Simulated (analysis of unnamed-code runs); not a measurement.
# Charge states of H_i in Al₂O₃

An H interstitial, placed in a void with 8 neighbours (H_i) in Al₂O₃ (R3̄c), in a supercell of 80 atoms, by PBEsol in SIESTA. Formation energies are given with chemical potentials of the pure elements. The solid line is the lowest formation energy, dotted lines continue each charge state, and the slope is the charge.

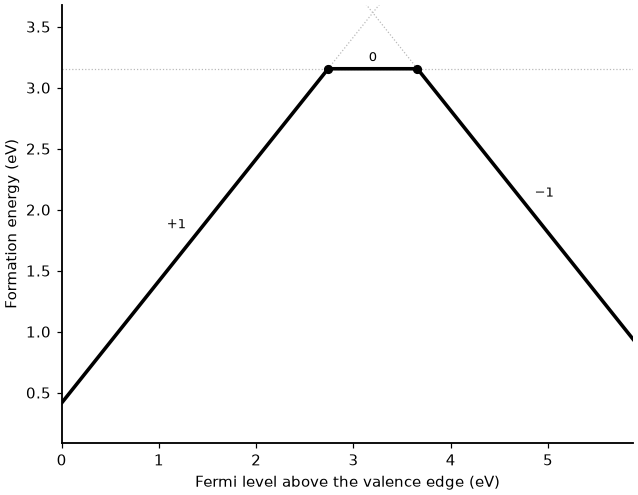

**Which charge state is the lowest with the Fermi level 3.5 eV above the valence edge, and what does the defect cost there?** 0, at 3.16 eV.

**Where is the level ε(0/−1)?** 3.66 eV above the valence edge, which is 2.22 eV below the conduction edge.

Charge states from +1 to −1 were run. Only this site was run; in some charge states another one may be lower. The corrections for finite cell size reach 0.19 eV. The gap of 5.88 eV is that of PBEsol, which is as a rule too small; with a hybrid functional levels can move by an eV or more too. The chemical potential of H is that of the pure element; where a compound with the host's elements holds it more firmly, the true limit is lower, which raises all these energies alike and leaves the levels alone.

Values given without a source come from calculations.

Measured cost of this study's runs, whether or not they are used above (SIESTA, basis DZP), all on 1 thread of Arm Neoverse V1, shared host:

| run | level | formula | atoms | charge | runs | wall time |
| --- | --- | --- | --- | --- | --- | --- |
| SCF | PBEsol | Al2O3 | 10 | 0 | 2 | 2.6 to 2.7 min each |
| SCF | PBEsol | Al2O3 | 80 | 0 | 2 | 12 to 15 min each |
| relaxation | PBEsol | Al32HO48 | 81 | -1 | 1 | 1.5 h |
| relaxation | PBEsol | Al32HO48 | 81 | +1 | 1 | 1.6 h |
| relaxation | PBEsol, spin-polarised | Al32HO48 | 81 | 0 | 1 | 2 h |
| SCF | PBEsol | Al32HO48 | 81 | -1 | 1 | 17 min |
| SCF | PBEsol | Al32HO48 | 81 | +1 | 1 | 16 min |
| SCF | PBEsol, spin-polarised | Al32HO48 | 81 | 0 | 1 | 35 min |
